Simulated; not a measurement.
# Neighbours in CsCaBr₃, shell by shell

CsCaBr₃ in the cubic space group Pm3̄m, with a = 5.766 Å. The picture shows the structure after relaxing cell and atoms with PBE.

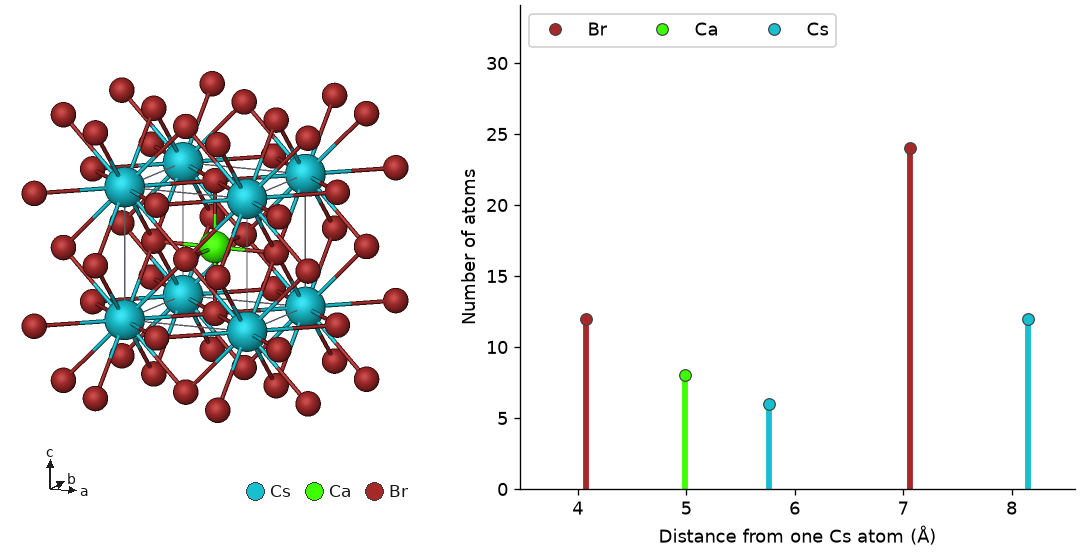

Counting outward from one Cs, the atoms come in shells: 12 Br at 4.08 Å, 8 Ca at 4.99 Å, 6 Cs at 5.77 Å and 24 Br at 7.06 Å. These are the distances at which a pair distribution function of the crystal peaks. The nearest other Cs atoms lie 5.77 Å away, 1.41 times as far as the first shell.

| distance (Å) | element | atoms |
| --- | --- | --- |
| 4.077 | Br | 12 |
| 4.993 | Ca | 8 |
| 5.766 | Cs | 6 |
| 7.062 | Br | 24 |
| 8.154 | Cs | 12 |

The structure is taken as given: this run doesn't tell whether it is the form that the compound takes at room conditions.

Measured cost: 10 s on 1 thread of Arm Neoverse V2, shared host (cell relaxation, PBE, CsCaBr3, 5 atoms, k-mesh 5×5×5, cutoff 420 eV).
